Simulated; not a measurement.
# Atoms in RbGe

RbGe, tetragonal, space group I4₁/acd (No. 142), with a = 10.967 Å and c = 17.854 Å. Cell and atoms were relaxed with PBEsol.

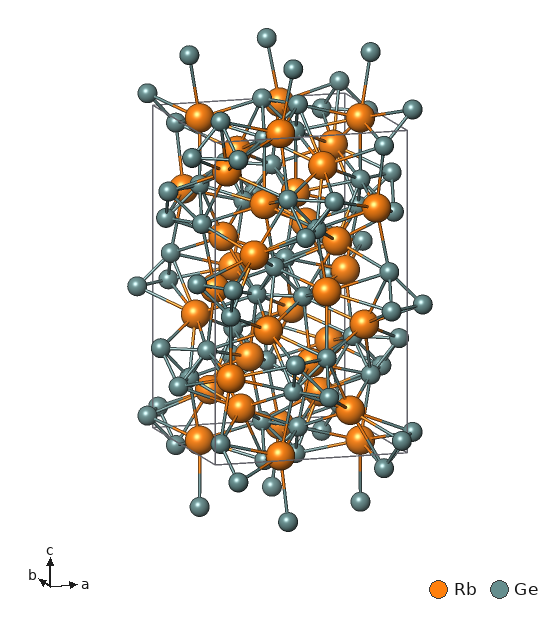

Thin lines mark the conventional cell. Atoms beyond the cell are drawn where they complete the neighbours of those inside.

Of the 32 Rb atoms in the cell, 16 have eight Ge neighbours, 3.63–3.74 Å away. The other 16 have six Ge neighbours, four at 3.62 Å and two at 3.76 Å. Each Ge is bound to three Ge and seven Rb. The bonds link all atoms into one three-dimensional net.

The conventional cell holds 32 formula units in 2147.3 Å³, which makes a density of 3.91 g/cm³. The structure is taken as given: this run doesn't tell whether it is the form that the compound takes at room conditions.

Cost of the run (cell relaxation, PBEsol, RbGe, 32 atoms, k-mesh 4×4×4, cutoff 420 eV): 4.6 min of wall time on 4 threads of Arm Neoverse V2, shared host.
